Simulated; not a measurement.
# Geometry relaxation, with input and output: C2H6B2

The run: geometry relaxation of C2H6B2. Method and program: RKS PBE0-D4/def2-TZVP.

Figures and captions count atoms from 1; the log counts them from 0 in places.

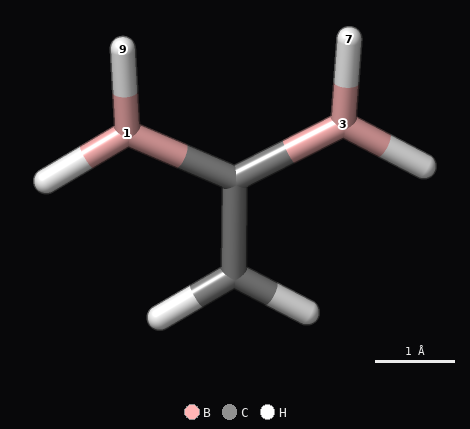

The input geometry (stick view, seen at a tilt; atoms are numbered from 1 in the order of the input).

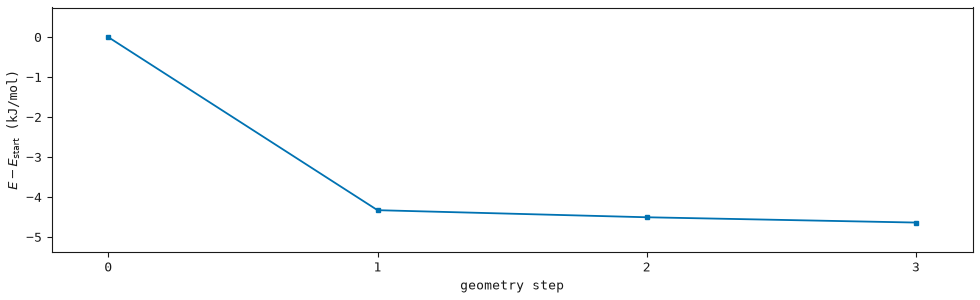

Progress of the relaxation, step by step (the first geometry is step 0 here and step 1 in the log).

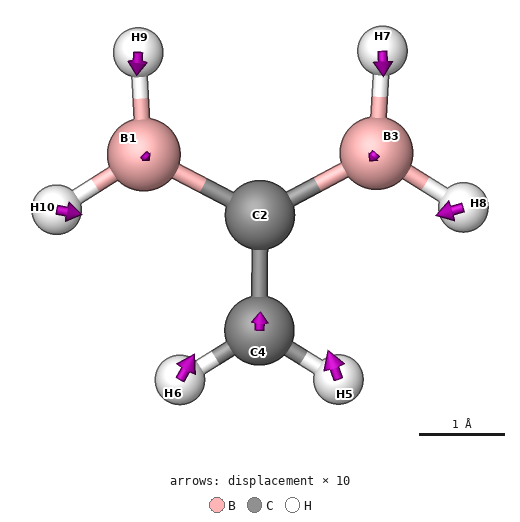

The starting structure with the displacements as pink arrows, magnified 10 times (ball-and-stick view, seen at a tilt). The two geometries are laid on each other by the best rigid fit. The energy falls by 4.64 kJ/mol in 3 geometry steps. Largest force component: 0.58 eV/Å at the start, 0.0036 eV/Å at the end. The largest move after the best rigid fit is that of H5, 0.038 Å. By element the largest moves are H 0.038 Å, C 0.023 Å, B 0.013 Å. Distances before and after: B1–H10 1.221 → 1.200 Å, C2–C4 1.372 → 1.352 Å, C4–H5 1.107 → 1.089 Å, B1–C2 1.561 → 1.548 Å. (Atoms are counted from 1 in the order of the input.)

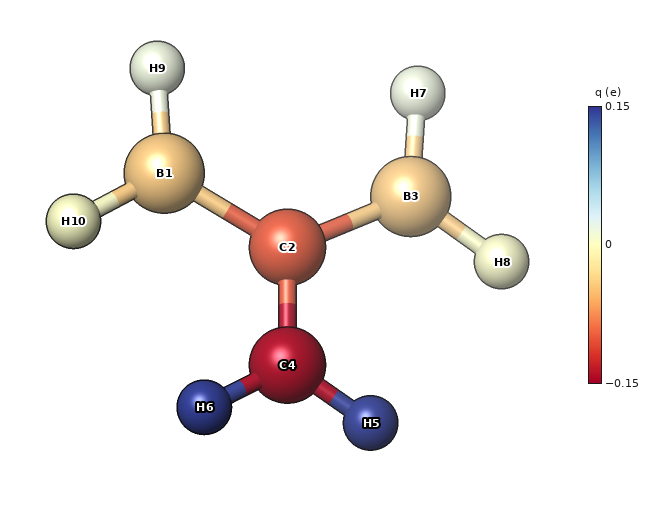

Mulliken charges, as the colour of each atom (ball-and-stick view, seen at a tilt; atoms are numbered from 1 in the order of the input). By element: B −0.04, C −0.14 to −0.10 and H 0.00 to +0.14 e.

The input and output of the run follow.

Input file:
```yaml
crystal:
  periodic: [false, false, false]
  atoms:
    - {symbol: B, position_ang: [0.688295, 1.018413, 0.962184]}
    - {symbol: C, position_ang: [-0.001594, 0.004887, -0.003311]}
    - {symbol: B, position_ang: [0.419952, -1.490219, -0.154187]}
    - {symbol: C, position_ang: [-1.050335, 0.459103, -0.762599]}
    - {symbol: H, position_ang: [-1.594029, -0.201094, -1.466039]}
    - {symbol: H, position_ang: [-1.402732, 1.507682, -0.706818]}
    - {symbol: H, position_ang: [1.345805, -1.951859, 0.487502]}
    - {symbol: H, position_ang: [-0.182911, -2.216871, -0.928149]}
    - {symbol: H, position_ang: [1.618707, 0.679724, 1.670160]}
    - {symbol: H, position_ang: [0.294548, 2.172989, 1.014673]}
basis:
  gaussian: {orbitals: def2-TZVP}
hamiltonian: {xc: pbe0, dispersion: d4}
relax: {f_tol: 0.005, max_steps: 200}
```

Launch command:
```bash
dft run in.yaml --threads 2 --pin off --events-out ev --progress --plain --max-ram 4352MiB
```

The program's output:
```
Functional definition: PBE0
  name "PBE0"
  cite "Adamo & Barone, J. Chem. Phys. 110, 6158 (1999) doi:10.1063/1.478522"
  cite "Perdew, Burke & Ernzerhof, Phys. Rev. Lett. 77, 3865 (1996) doi:10.1103/PhysRevLett.77.3865"
  parent pbe
  parameter a = 0.25
  parameter kappa = 0.804
  parameter beta = 0.06672455060314922
  exchange = (1 - a)*pbe_x(kappa = kappa, mu = beta*pi^2/3) + a*exact_x
  correlation = pbe_c(beta = beta)
962 factors; their error is unknown
mean field evaluation 1: about -3513.5932 eV, gradient 4.5e1 eV
mean field evaluation 2: about -3511.9254 eV, gradient 5.0e1 eV
mean field evaluation 4: about -3518.6866 eV, gradient 4.2e0 eV
mean field evaluation 8: about -3518.7321 eV, gradient 2.1e-2 eV
mean field evaluation 16: about -3518.7208 eV, gradient 3.5e-5 eV
mean field -3518.72077228 eV, -129.3106033065 hartree, gradient 3.5e-5 eV, S^2 0.000000; 0 other end points of the search recorded, 0 dependent functions left out
the calculation of the forces begins
reference -3518.72080664 eV, -129.3106045694 hartree; 14, 14 occupied and 146, 146 virtual orbitals, 962 factors
relax step   1: F+E_penalty+E_count = -3518.85585364 eV  Δ(F+E_penalty+E_count) = +0.000e0 eV  max|allowed force component| = 5.834e-1 eV/Å  Δτ_max = 0.0000 Å  (27 SCF iters, accepted)
these checks for a lower state are left out or cut short: starts, cluster_reference, orbital_swaps, neighbouring_geometries, increment
962 factors; their error is unknown
mean field -3518.76501280 eV, -129.3122291159 hartree, gradient 1.1e-5 eV, S^2 0.000000; 0 other end points of the search recorded, 0 dependent functions left out
the calculation of the forces begins
reference -3518.76504703 eV, -129.3122303738 hartree; 14, 14 occupied and 146, 146 virtual orbitals, 962 factors
relax step   2: F+E_penalty+E_count = -3518.90070413 eV  Δ(F+E_penalty+E_count) = -4.485e-2 eV  max|allowed force component| = 1.551e-1 eV/Å  Δτ_max = 0.0287 Å  (32 SCF iters, accepted)
these checks for a lower state are left out or cut short: starts, cluster_reference, orbital_swaps, neighbouring_geometries, increment
962 factors; their error is unknown
mean field -3518.76664583 eV, -129.3122891284 hartree, gradient 1.0e-5 eV, S^2 0.000000; 0 other end points of the search recorded, 0 dependent functions left out
the calculation of the forces begins
reference -3518.76667999 eV, -129.3122903839 hartree; 14, 14 occupied and 146, 146 virtual orbitals, 962 factors
relax step   3: F+E_penalty+E_count = -3518.90253876 eV  Δ(F+E_penalty+E_count) = -1.835e-3 eV  max|allowed force component| = 9.291e-2 eV/Å  Δτ_max = 0.0120 Å  (32 SCF iters, accepted)
these checks for a lower state are left out or cut short: starts, cluster_reference, orbital_swaps, neighbouring_geometries, increment
962 factors; their error is unknown
mean field evaluation 32: about -3518.7753 eV, gradient 6.3e-1 eV
mean field -3518.76803596 eV, -129.3123402148 hartree, gradient 1.0e-5 eV, S^2 0.000000; 0 other end points of the search recorded, 0 dependent functions left out
the calculation of the forces begins
reference -3518.76807012 eV, -129.3123414703 hartree; 14, 14 occupied and 146, 146 virtual orbitals, 962 factors
relax step   4: F+E_penalty+E_count = -3518.90391218 eV  Δ(F+E_penalty+E_count) = -1.373e-3 eV  max|allowed force component| = 3.638e-3 eV/Å  Δτ_max = 0.0076 Å  (32 SCF iters, accepted)
962 factors; their error is unknown
mean field -3518.76803596 eV, -129.3123402148 hartree, gradient 1.0e-5 eV, S^2 0.000000; 1 other end points of the search recorded, 0 dependent functions left out
the calculation of the forces begins
reference -3518.76807012 eV, -129.3123414703 hartree; 14, 14 occupied and 146, 146 virtual orbitals, 962 factors
Total energy: -3518.90394635 eV, -129.3173348295 hartree
Atom 0 at     0.682132     1.014500     0.954820 Å, force    -0.001327    -0.001571    -0.002695 eV/Å
Atom 1 at    -0.000458     0.004317     0.001078 Å, force     0.002023    -0.000754     0.001619 eV/Å
Atom 2 at     0.412903    -1.479102    -0.155825 Å, force    -0.001083     0.003016     0.000152 eV/Å
Atom 3 at    -1.033211     0.450298    -0.749691 Å, force     0.003368    -0.001996     0.003638 eV/Å
Atom 4 at    -1.564590    -0.200910    -1.442225 Å, force    -0.000752    -0.001440    -0.002005 eV/Å
Atom 5 at    -1.380756     1.481000    -0.695837 Å, force    -0.000894     0.002451    -0.000093 eV/Å
Atom 6 at     1.319889    -1.943163     0.471606 Å, force    -0.000154    -0.001804    -0.000004 eV/Å
Atom 7 at    -0.185591    -2.182428    -0.922335 Å, force    -0.000835     0.000194    -0.001130 eV/Å
Atom 8 at     1.598721     0.691463     1.652782 Å, force     0.000756     0.001259     0.000646 eV/Å
Atom 9 at     0.286668     2.146780     0.999044 Å, force    -0.001102     0.000647    -0.000129 eV/Å
Dipole moment:    -0.263137     0.113594    -0.191255 e Å
```

Trajectory as extended XYZ (Å, eV, eV/Å), 4 frames, from step=1 to step=4:
```
10
Properties=species:S:1:pos:R:3:forces:R:3 step=1 energy=-3518.85585
B     0.6883    1.0184    0.9622    0.0391   0.0852   0.0488
C    -0.0016    0.0049   -0.0033   -0.5233   0.2362  -0.3561
B     0.4200   -1.4902   -0.1542    0.0054  -0.0980  -0.0386
C    -1.0503    0.4591   -0.7626    0.3178  -0.1455   0.2298
H    -1.5940   -0.2011   -1.4660    0.3152   0.3474   0.3918
H    -1.4027    1.5077   -0.7068    0.2132  -0.5834  -0.0164
H     1.3458   -1.9519    0.4875   -0.3641   0.1839  -0.2485
H    -0.1829   -2.2169   -0.9281    0.2197   0.2874   0.2900
H     1.6187    0.6797    1.6702   -0.3618   0.1322  -0.2721
H     0.2945    2.1730    1.0147    0.1388  -0.4454  -0.0287
10
Properties=species:S:1:pos:R:3:forces:R:3 step=2 energy=-3518.90070
B     0.6840    1.0162    0.9548    0.0013   0.0015   0.0450
C    -0.0023    0.0042    0.0005   -0.1015   0.0562  -0.0908
B     0.4143   -1.4816   -0.1569    0.0059  -0.0308   0.0186
C    -1.0382    0.4521   -0.7518    0.0569  -0.0172   0.0210
H    -1.5707   -0.2008   -1.4494    0.0730   0.0948   0.1094
H    -1.3855    1.4879   -0.6974    0.0466  -0.1551  -0.0071
H     1.3271   -1.9411    0.4761   -0.0962   0.0396  -0.0766
H    -0.1850   -2.1941   -0.9230    0.0629   0.0875   0.0771
H     1.6021    0.6852    1.6566   -0.0907   0.0479  -0.0792
H     0.2898    2.1547    1.0038    0.0418  -0.1244  -0.0175
10
Properties=species:S:1:pos:R:3:forces:R:3 step=3 energy=-3518.90254
B     0.6775    1.0120    0.9596    0.0770   0.0276  -0.0929
C     0.0016    0.0056   -0.0026   -0.0127  -0.0190   0.0487
B     0.4110   -1.4794   -0.1532    0.0437   0.0227  -0.0501
C    -1.0288    0.4524   -0.7555   -0.0770  -0.0288   0.0801
H    -1.5690   -0.2020   -1.4377    0.0272   0.0077  -0.0426
H    -1.3811    1.4809   -0.6953    0.0180   0.0198  -0.0272
H     1.3211   -1.9409    0.4711   -0.0107  -0.0108   0.0201
H    -0.1837   -2.1823   -0.9224   -0.0184  -0.0112   0.0054
H     1.5986    0.6900    1.6515   -0.0211  -0.0103   0.0336
H     0.2886    2.1464    0.9979   -0.0259   0.0023   0.0248
10
Properties=species:S:1:pos:R:3:forces:R:3 step=4 energy=-3518.90391
B     0.6821    1.0145    0.9548   -0.0013  -0.0016  -0.0027
C    -0.0005    0.0043    0.0011    0.0020  -0.0008   0.0016
B     0.4129   -1.4791   -0.1558   -0.0011   0.0030   0.0002
C    -1.0332    0.4503   -0.7497    0.0034  -0.0020   0.0036
H    -1.5646   -0.2009   -1.4422   -0.0008  -0.0014  -0.0020
H    -1.3808    1.4810   -0.6958   -0.0009   0.0025  -0.0001
H     1.3199   -1.9432    0.4716   -0.0002  -0.0018   0.0000
H    -0.1856   -2.1824   -0.9223   -0.0008   0.0002  -0.0011
H     1.5987    0.6915    1.6528    0.0008   0.0013   0.0006
H     0.2867    2.1468    0.9990   -0.0011   0.0006  -0.0001
```

Key numbers:

```json
{"quantity": "outcome", "value": "converged"}
{"quantity": "total energy", "value": "−3518.9039 eV"}
{"quantity": "mean-field energy", "value": "−3518.7681 eV"}
{"quantity": "dispersion energy", "value": "−0.1359 eV"}
{"quantity": "SCF solution under orbital rotations", "value": "stable"}
{"quantity": "largest force (length of the vector) at the end", "value": "0.005 eV/Å"}
{"quantity": "dipole moment", "value": "1.66 D"}
{"quantity": "hardware", "value": "2 threads of Arm Neoverse V1, 23 GiB of memory available, shared host"}
{"quantity": "wall time", "value": "15 s (CPU time 29 s)"}
{"quantity": "peak memory", "value": "0.29 GiB"}
```
